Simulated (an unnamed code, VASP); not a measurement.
# Al (Aluminum) in two plane-wave programs

Aim: how closely do two programs agree when they are given the same cell, functional and k mesh? The structure shown is frame 150 of VASP's trajectory.

Program: the unnamed code. Level of theory: plane waves, with VASP 6.6.1 beside it; single point at PBEsol. Results are calculated unless marked as measured.

In doubt: too few empty bands were carried, so the values of those runs are not to be relied on.

## Step 1: Starting point

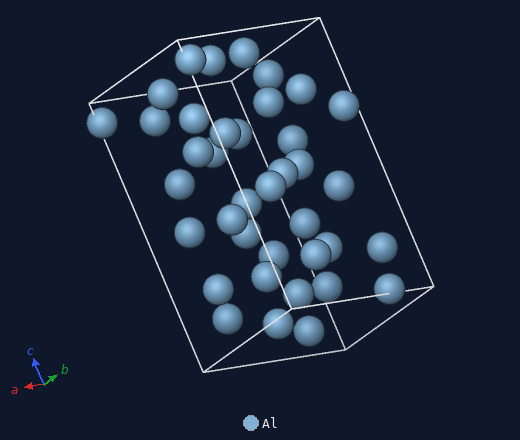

The starting structure, seen slightly off an axis (aluminium light blue). Some periodic images of atoms are drawn too.

## Step 2: VASP: dynamics, PBEsol

This run makes the geometry at which the two programs are then compared.

Lines of VASP's logs that name or quote its potential files are left out.

Input file INCAR:

```
SYSTEM = Al
PREC = Normal
ENCUT = 220
EDIFF = 1E-04
NELM = 120
ISMEAR = -1
SIGMA = 0.1723
LREAL = Auto
ALGO = VeryFast
GGA = PS
LWAVE = .FALSE.
LCHARG = .FALSE.
KPAR = 4
IBRION = 0
NSW = 150
POTIM = 2
TEBEG = 2000
TEEND = 2000
ISYM = 0
ISIF = 2
NELMIN = 4
MAXMIX = 40
NBLOCK = 5
RANDOM_SEED = 757306 0 0
NWRITE = 1
MDALGO = 0
SMASS = -1
```

Input file POSCAR:

```
Al
1.0
    0.0000000000      6.0875656657      6.0875656657
    6.0875656657      0.0000000000      6.0875656657
    8.1167542210      8.1167542210      0.0000000000
Al
36
Direct
    0.0000000000      0.0000000000      0.0000000000
    0.0000000000      0.0000000000      0.2500000000
    0.0000000000      0.0000000000      0.5000000000
    0.0000000000      0.0000000000      0.7500000000
    0.0000000000      0.3333333333      0.0000000000
    0.0000000000      0.3333333333      0.2500000000
    0.0000000000      0.3333333333      0.5000000000
    0.0000000000      0.3333333333      0.7500000000
    0.0000000000      0.6666666667      0.0000000000
    0.0000000000      0.6666666667      0.2500000000
    0.0000000000      0.6666666667      0.5000000000
    0.0000000000      0.6666666667      0.7500000000
    0.3333333333      0.0000000000      0.0000000000
    0.3333333333      0.0000000000      0.2500000000
    0.3333333333      0.0000000000      0.5000000000
    0.3333333333      0.0000000000      0.7500000000
    0.3333333333      0.3333333333      0.0000000000
    0.3333333333      0.3333333333      0.2500000000
    0.3333333333      0.3333333333      0.5000000000
    0.3333333333      0.3333333333      0.7500000000
    0.3333333333      0.6666666667      0.0000000000
    0.3333333333      0.6666666667      0.2500000000
    0.3333333333      0.6666666667      0.5000000000
    0.3333333333      0.6666666667      0.7500000000
    0.6666666667      0.0000000000      0.0000000000
    0.6666666667      0.0000000000      0.2500000000
    0.6666666667      0.0000000000      0.5000000000
    0.6666666667      0.0000000000      0.7500000000
    0.6666666667      0.3333333333      0.0000000000
    0.6666666667      0.3333333333      0.2500000000
    0.6666666667      0.3333333333      0.5000000000
    0.6666666667      0.3333333333      0.7500000000
    0.6666666667      0.6666666667      0.0000000000
    0.6666666667      0.6666666667      0.2500000000
    0.6666666667      0.6666666667      0.5000000000
    0.6666666667      0.6666666667      0.7500000000
```

Input file KPOINTS:

```
Automatic mesh
0
Gamma
2 2 2
0 0 0
```

The projector-augmented-wave data sets are Al (PBE family, release 64).

Command:

```sh
$ mpirun -np 4 vasp_std
```

Numbers of over 12 decimals in the logs are rounded to 6 here.

What it wrote:

```text
[banner, memory and clock lines left out]
running    4 mpi-ranks, on    1 nodes
[...]
|                                                                             |
|               ----> ADVICE to this user running VASP <----                  |
|                                                                             |
|     You enforced a specific xc type in the INCAR file but a different       |
|     [... a line on the potential file left out ...]
|     I HOPE YOU KNOW WHAT YOU ARE DOING!                                     |
|                                                                             |

 LDA part: xc-table for (Slater+PW92), standard interpolation
 POSCAR, INCAR and KPOINTS ok, starting setup
[...]
prediction of wavefunctions initialized - no I/O
 entering main loop
       N       E                     dE             d eps       ncg     rms          rms(c)
RMM:   1     0.257171281028E+03    0.25717E+03   -0.16195E+04   584   0.495E+02
[...]
141 T=  2000. E= -.12542033E+03 F= -.13446858E+03 E0= -.13389765E+03  EK= 0.90483E+01 SP= 0.00E+00 SK= 0.00E+00
    142 T=  2093. E= -.12540690E+03 F= -.13487728E+03 E0= -.13430681E+03  EK= 0.94704E+01 SP= 0.00E+00 SK= 0.00E+00
    143 T=  2174. E= -.12540897E+03 F= -.13524504E+03 E0= -.13467482E+03  EK= 0.98361E+01 SP= 0.00E+00 SK= 0.00E+00
    144 T=  2238. E= -.12541038E+03 F= -.13553614E+03 E0= -.13496584E+03  EK= 0.10126E+02 SP= 0.00E+00 SK= 0.00E+00
    145 T=  2281. E= -.12541094E+03 F= -.13573030E+03 E0= -.13515961E+03  EK= 0.10319E+02 SP= 0.00E+00 SK= 0.00E+00
    146 T=  2000. E= -.12677822E+03 F= -.13582647E+03 E0= -.13525535E+03  EK= 0.90483E+01 SP= 0.00E+00 SK= 0.00E+00
    147 T=  2008. E= -.12677581E+03 F= -.13586093E+03 E0= -.13528961E+03  EK= 0.90851E+01 SP= 0.00E+00 SK= 0.00E+00
    148 T=  2012. E= -.12677400E+03 F= -.13587460E+03 E0= -.13530357E+03  EK= 0.91006E+01 SP= 0.00E+00 SK= 0.00E+00
    149 T=  2017. E= -.12677244E+03 F= -.13589556E+03 E0= -.13532557E+03  EK= 0.91231E+01 SP= 0.00E+00 SK= 0.00E+00
    150 T=  2028. E= -.12677161E+03 F= -.13594568E+03 E0= -.13537753E+03  EK= 0.91741E+01 SP= 0.00E+00 SK= 0.00E+00
Information: wavefunction orthogonal band   72  0.8687
Information: wavefunction orthogonal band   70  0.7943
[...]
prediction of wavefunctions
 wavefunctions rotated
```

From OUTCAR (step 2):

```text
  Total       32.8613208     33.5140416     37.0817715     -6.9530948      4.4889347     -8.4899976
  in kB       87.5176986     89.2560531     98.7577863    -18.5177845     11.9551260    -22.6109308
  external PRESSURE =      91.8438460 kB  Pullay stress =       0.0000000 kB

 POSITION                                       TOTAL-FORCE (eV/Angst)
 -----------------------------------------------------------------------------------
      7.51751     13.40870      5.91997         0.198267      0.984490      0.099548
      2.35704      1.86346      0.78331         0.035297     -0.428058     -1.384387
      4.81426      8.81316      6.07756        -1.801179      1.316236      4.112635
     11.51169      5.97924      6.41700        -0.364759     -1.023933      1.843670
      9.81130      7.69314      2.28593         1.337273      0.025299     -0.309865
      4.21946      7.68115      8.50550         0.326566      1.446481      1.269517
      5.29892      4.29280      2.99621         1.439447     -3.552526     -1.774564
      7.67528      5.75142      2.01535        -0.612048      0.160853      0.764500
      4.33583      5.55498      9.77567        -0.176848     -0.124696     -0.366282
      6.28664      1.95392      4.90055        -0.026888     -1.263130     -1.080094
      7.55353      4.11952      4.05460         1.893535      0.543149      0.138062
     10.76102     11.78113     10.21933        -1.518806     -0.266758     -1.189971
      6.02917      1.81794      7.47275        -0.499598     -0.439455      0.847876
      3.06307      4.30780      1.45912         0.016833      0.516617      0.026849
[...]
-----------------------------------------------------------------------------------
    total drift:                                0.006639     -0.002828      0.000350

  FREE ENERGIE OF THE ION-ELECTRON SYSTEM (eV)
  ---------------------------------------------------
  free  energy   TOTEN  =      -135.9456841263 eV

  energy  without entropy=     -134.8093710358  energy(sigma->0) =     -135.37752758

[... 3 further parts left out ...]
[key lines of the parts left out:]
E-fermi :   7.6642
```

## Step 3: unnamed code: single point, PBEsol

The unnamed code runs on its default PAW (the set named soft_2) files.

The same cell, functional, mesh and smearing now go to the unnamed code, which takes its cutoff from its data sets.

Input file input.yaml:

```yaml
crystal:
  lattice:
    - [0.0, 6.087566, 6.087566]
    - [6.087566, 0.0, 6.087566]
    - [8.116754, 8.116754, 0.0]
  atoms:
    - { symbol: Al, position: [0.970105129, 0.0023641633, 0.9243992118] }
    - { symbol: Al, position: [0.0237970726, 0.104877097, 0.2117346109] }
    - { symbol: Al, position: [0.8276263452, 0.1707296479, 0.4650790205] }
    - { symbol: Al, position: [0.0726528468, 0.9814636917, 0.6821649393] }
    - { symbol: Al, position: [0.0137798095, 0.3617275772, 0.9374755598] }
    - { symbol: Al, position: [0.9829202673, 0.4142714839, 0.2091421029] }
    - { symbol: Al, position: [0.163455887, 0.328729824, 0.4062898173] }
    - { symbol: Al, position: [0.0075144976, 0.3235452396, 0.702950342] }
    - { symbol: Al, position: [0.9030558355, 0.7027867952, 0.007092244] }
    - { symbol: Al, position: [0.0466376052, 0.7583714903, 0.2057479505] }
    - { symbol: Al, position: [0.0509716034, 0.6150743992, 0.4693037389] }
    - { symbol: Al, position: [0.9231472809, 0.7555745597, 0.7590977871] }
    - { symbol: Al, position: [0.2678837486, 0.9596595749, 0.0230609428] }
    - { symbol: Al, position: [0.2220793171, 0.0176085976, 0.3641695313] }
    - { symbol: Al, position: [0.4329634373, 0.1380631438, 0.4369738814] }
    - { symbol: Al, position: [0.3210062117, 0.9985037534, 0.7610483821] }
    - { symbol: Al, position: [0.3472685142, 0.21102917, 0.0489975426] }
    - { symbol: Al, position: [0.4342941826, 0.370049951, 0.1566688482] }
    - { symbol: Al, position: [0.5062093783, 0.3468975942, 0.5040742888] }
    - { symbol: Al, position: [0.3320414924, 0.2889562922, 0.7623157607] }
    - { symbol: Al, position: [0.3203749249, 0.6365658294, 0.9806991194] }
    - { symbol: Al, position: [0.3375105913, 0.663139915, 0.2530134583] }
    - { symbol: Al, position: [0.2778965353, 0.642364206, 0.5606203539] }
    - { symbol: Al, position: [0.2822672477, 0.6170834945, 0.7990168853] }
    - { symbol: Al, position: [0.5633076504, 0.8337073471, 0.2041964682] }
    - { symbol: Al, position: [0.7288902494, 0.0520956159, 0.1637284437] }
    - { symbol: Al, position: [0.7387902653, 0.9258734115, 0.4515470716] }
    - { symbol: Al, position: [0.6408181858, 0.0152172477, 0.6649583072] }
    - { symbol: Al, position: [0.7310600821, 0.3214845638, 0.9368848064] }
    - { symbol: Al, position: [0.6647444972, 0.460887652, 0.2185108727] }
    - { symbol: Al, position: [0.6708231993, 0.3333935928, 0.7131230662] }
    - { symbol: Al, position: [0.6251298138, 0.0139801359, 0.9000717528] }
    - { symbol: Al, position: [0.5924175606, 0.6759895498, 0.9660252116] }
    - { symbol: Al, position: [0.8123278663, 0.5665752946, 0.4187528044] }
    - { symbol: Al, position: [0.4926931388, 0.7525521695, 0.5193930973] }
    - { symbol: Al, position: [0.6715374421, 0.6388058051, 0.7116711311] }
hamiltonian:
  xc: pbesol
  pseudopotentials: { kind: paw }
kpoints:
  mp_grid: { grid: [2, 2, 2] }
scf:
  occupations: { method: fermi_dirac, width: 0.1723 }
  n_extra_bands: 13
output:
  forces: true
  stress: true
  eigenvalues: true
  write_density: true
  write_potential: true
  elf: true
  volumetric_format: npy
```

Command:

```sh
$ dft run input.yaml --threads 8 --pin off --max-ram 18432MiB --backend cpu --events-out ev --progress --plain --runs-dir out
```

What it wrote:

```text
scf.n_extra_bands = 13 over 54 filled bands (N_el = 108.0): the run solves 67 bands
Engine: dft, aarch64-unknown-linux-gnu
Pseudopotentials: kind: paw
Pseudopotential: Al, paw, valence charge 3, recommended cutoff 420 eV (normal), Al.paw
Functional definition: PBEsol
  exchange = pbesol_x
  correlation = pbesol_c
Crystal: 36 atoms, lattice volume = 601.589 Å³
Basis set: ecut = 420 eV, 11767 PW (Γ), exchange–correlation on 120×120×160 points (8 copies of the dense FFT grid, shifted against one another)
Bands: 67, of which v1, the nominal top of the filled ones, is band 54 counted from 1 (53 counted from 0)
Symmetry: 1 space group operations
Space group: P1 (ITA 1), of the structure as read, at distance tolerance 8.4e-5 Å
k-points: 8
Non-local potential: Al, projectors of the file, l = 0: 2, l = 1: 2, l = 2: 1
PAW form: soft (Blöchl's): semilocal exchange-correlation on the pseudo side does not see the compensation charge
PAW frozen core: Al, regenerated for the run's functional, and the local potential with it (the file was generated under x = pbe(κ = 0.804, μ = 0.219515), c = pbe(β = 0.066725))
PAW one-centre angular grid: Al, 110 points (default); XC on 64 Gauss nodes
Initial density: superposition of atomic densities (neutral atoms: chi_scale 0, normalization atom), corrected by the library's trained network
Initial wavefunctions: pseudopotential atomic-orbital guess
Functional: x = pbesol(κ = 0.804, μ = 0.123457), c = pbesol(β = 0.046)
SCF iter   1: F=—  HF=-18872.924583 eV  |F-HF|=—  |Δ(HF+E_count)|=         —  Δρ=2.42e-3  dr2=1.20e-1  ethr=1.77e-3  ⟨swp⟩=6.8  Hψ=2822  notcnv=0
preconditioner: auto → Kerker (q_TF=auto, 2.049 Å⁻¹)  [metal: Δε(μ)=0.044 eV  Ē_g=5.374 eV  σ=0.172 eV  W_gap=0.06  n_scr=84 (ndim 8)  ℏωp=15.7 eV  f_vac=0.000  D(μ)=11.29/eV (n_scr^D=72)]
SCF iter   2: F=—  HF=-18872.914766 eV  |F-HF|=—  |Δ(HF+E_count)|=   9.82e-3  Δρ=1.45e-3  dr2=3.85e-2  ethr=1.11e-4  ⟨swp⟩=1.8  Hψ=637  notcnv=0
SCF iter   3: F=—  HF=-18872.908924 eV  |F-HF|=—  |Δ(HF+E_count)|=   5.84e-3  Δρ=1.69e-4  dr2=3.55e-4  ethr=3.56e-5  ⟨swp⟩=3.0  Hψ=1140  notcnv=0
SCF iter   4: F=—  HF=-18872.908868 eV  |F-HF|=—  |Δ(HF+E_count)|=   5.53e-5  Δρ=5.48e-5  dr2=2.83e-5  ethr=3.29e-7  ⟨swp⟩=3.9  Hψ=1169  notcnv=0
SCF iter   5: F=—  HF=-18872.908834 eV  |F-HF|=—  |Δ(HF+E_count)|=   3.42e-5  Δρ=8.89e-6  dr2=7.54e-7  ethr=2.62e-8  ⟨swp⟩=2.9  Hψ=1098  notcnv=0
SCF iter   6: F=-18872.908834 eV  HF=-18872.908834 eV  |F-HF|=2.35e-8  |Δ(HF+E_count)|=   9.68e-8  Δρ=1.74e-6  dr2=4.20e-8  ethr=9.26e-11  ⟨swp⟩=10.2  Hψ=4410  notcnv=0
WARN: the highest band holds 1.497e-2 of 2 at k-index 1, k = (0.0000, 0.0000, -0.5000), over the threshold 1e-3 (by scf.eigensolver.empty_state_threshold) — raise scf.n_extra_bands (try 94 bands in all)
SCF 1 converged in 6 iterations: F = -18872.908834 eV  dr2 = 4.20e-8
  greatest PAW one-centre occupation: 0.507 electrons in one spin orbital (limit 2), on the Al atom at site 14 (counted from 0), in its partial waves of l = 0
SCF converged after 6 iterations
Free energy (F): -18872.908834 eV
Harris-Foulkes:  -18872.908834 eV  (|F-HF|=2.35e-8)
Internal energy: -18871.768663 eV  (E = F + TS)
E sigma→0 (E₀):  -18872.338749 eV
Entropy (-TS):   -1.140171 eV (-31.671 meV/atom)
Fermi energy:    7.586616 eV
--- Per-component energies (eV) ---
  E_band       = 345.083897
  E_kinetic    = 841.187243
  E_local      = 237.914177  (includes V_loc(G=0)·N_el)
  E_nonlocal   = 398.566577
  E_hartree    = 30.603704
  E_xc         = -1423.955941
  E_vxc        = -1055.335547  (∫ρ·V_xc dr)
  E_paw        = -16378.511291  (= ΣΔE_a)
  E_vpaw       = -138.456685  (= ΣTr[D̂ρ^β])
  E_aug_tail   = -0.000092  (compensation charges beyond the density's cutoff)
  E_ewald      = -2578.262047
  E_core_change = 0.689005  (= ΣΔE_core)
  E_smearing   = -1.140171  (= −TS)
  E_closure    = -0.000000  (closes the sum)
  Σ components = -18872.908834   (vs F -18872.908834, Δ=0.00e0)
--- Forces (eV/Å), atoms counted from 1 ---
  atom   1  Al     0.19906521     0.97594934     0.09893649
  atom   2  Al     0.03771787    -0.42563417    -1.37225038
  atom   3  Al    -1.78563731     1.29953599     4.07587498
  atom   4  Al    -0.36513143    -1.01502557     1.82864837
  atom   5  Al     1.32668247     0.02829049    -0.30705096
  atom   6  Al     0.31893859     1.43779179     1.25418474
  atom   7  Al     1.42968496    -3.52341687    -1.75861726
  atom   8  Al    -0.60516004     0.16257011     0.75320213
  atom   9  Al    -0.17981933    -0.12655994    -0.36693266
  atom  10  Al    -0.02427002    -1.24878612    -1.07049257
  atom  11  Al     1.87327235     0.53339622     0.13516302
  atom  12  Al    -1.50319562    -0.26095744    -1.17970884
  atom  13  Al    -0.49544956    -0.43789763     0.84140826
  atom  14  Al     0.01926347     0.51128267     0.03131395
  atom  15  Al    -1.26228097     2.17112109     0.27822615
  atom  16  Al    -1.04471897    -0.68968647    -1.12494440
  atom  17  Al     1.02329172    -0.30193603     0.11205221
  atom  18  Al     0.37398648     1.89873170    -0.99720063
  atom  19  Al     0.28648507    -2.16117380     0.11029891
  atom  20  Al     0.71310098     0.74499529     0.58006501
  atom  21  Al     0.95830959    -1.70231667    -0.17177850
  atom  22  Al     0.66604959     0.40350971     0.40329101
  atom  23  Al     0.29305493    -2.34301048    -2.66929876
  atom  24  Al    -1.23735065    -0.73938607    -0.50461493
[...]
atom  29  Al     0.64041474    -1.26358251     0.04100416
  atom  30  Al    -1.23299561     0.74130865    -0.06670237
  atom  31  Al    -0.49382492    -0.56954343     0.05844964
  atom  32  Al    -0.26540592     0.86277784     0.02285259
  atom  33  Al    -0.34570435     1.07722705     1.10390953
  atom  34  Al    -0.88799383     0.07325900    -0.39249971
  atom  35  Al     1.57016510     0.45484394     2.38367586
  atom  36  Al     0.46286881    -0.25631230     0.54998005
  max |Σ_I F_I| component: 1.77e-5 eV/Å
--- Stress (GPa, compression-positive) ---
        8.599175      -1.832323      -2.239706
       -1.832323       8.768037       1.192962
       -2.239706       1.192962       9.714376
  P = ⅓ Tr σ = 9.0272 GPa (90.272 kbar)
--- Band table (eV; the first three rows and the last of 8) ---
  k-point 0: bands = [... 50 lower, 7.0475, 7.1541, 7.3642, 7.4322, 7.5025, 7.6851, 7.7735, 7.9935, ... 9 higher]
  k-point 1: bands = [... 50 lower, 6.9010, 6.9419, 7.0055, 7.1201, 7.2184, 7.2614, 7.3927, 7.5359, ... 9 higher]
  k-point 2: bands = [... 50 lower, 7.0940, 7.1944, 7.3869, 7.5384, 7.8565, 8.1235, 8.2990, 8.3439, ... 9 higher]
  k-point 7: bands = [... 50 lower, 6.9854, 7.2579, 7.3185, 7.7574, 8.3681, 8.4581, 8.5141, 8.5518, ... 9 higher]
```

Run time: 7.4 s. Hardware: 8 threads of Arm Neoverse N1, shared host; peak memory 2.2 GiB.

The run ends at a pressure of 9.03 GPa, with forces up to 4.6 eV/Å.

## Step 4: Side by side

Known differences besides the PAW data sets themselves: the cutoff is 420 eV in the unnamed code and 220 eV in VASP (PREC = Normal, projectors in real space); the unnamed code makes its cores anew for this functional, VASP keeps those of its PBE data sets; VASP leaves aspherical gradient terms in its spheres out (LASPH is not set), the unnamed code keeps them. Total energies have different zeros and are not compared.

Forces on 10 of the 36 atoms, picked by the larger force of the two programs (eV/Å; atoms numbered as in POSCAR):

| atom | unnamed code x, y, z | VASP x, y, z |
| --- | --- | --- |
| Al3 | -1.786, 1.300, 4.076 | -1.801, 1.316, 4.113 |
| Al4 | -0.365, -1.015, 1.829 | -0.365, -1.024, 1.844 |
| Al7 | 1.430, -3.523, -1.759 | 1.439, -3.553, -1.775 |
| Al15 | -1.262, 2.171, 0.278 | -1.268, 2.190, 0.282 |
| Al18 | 0.374, 1.899, -0.997 | 0.375, 1.911, -1.011 |
| Al19 | 0.286, -2.161, 0.110 | 0.289, -2.190, 0.112 |
| Al23 | 0.293, -2.343, -2.669 | 0.293, -2.367, -2.694 |
| Al27 | -2.002, 0.816, 0.466 | -2.017, 0.826, 0.469 |
| Al28 | 0.669, 1.592, -2.139 | 0.673, 1.612, -2.161 |
| Al35 | 1.570, 0.455, 2.384 | 1.581, 0.460, 2.404 |

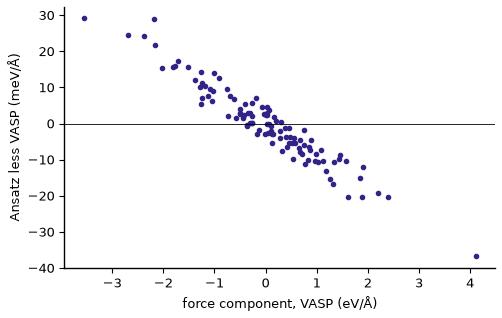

Difference of the force components against their size.

The forces differ by 11 meV/Å r.m.s., which is 0.9 % of the r.m.s. force of 1.14 eV/Å (both taken over all components).

## Step 5: What came out

```
r.m.s. force difference (single point, PBEsol) : 0.93 % of the r.m.s. force
```

**Reading.** The r.m.s. force difference is 0.93 % of the r.m.s. force (single point, PBEsol), within the 3 % picked in this series as the mark of a large difference. Differences of this kind measure data sets and numerical settings, not the functional's error against experiment.

[Lines on the potential files, build, host, timing and source positions are cut from VASP's logs without a mark.]

[Logs are printed without paths, hosts, clocks, repeated set-up lines and the standing remarks that a program may print on its own settings, such as how far it seeks lower states.]

[Hosts, paths, dates, database ids (printed as entryN), source tags and the programs' standing remarks are cut or masked in the printed files.]
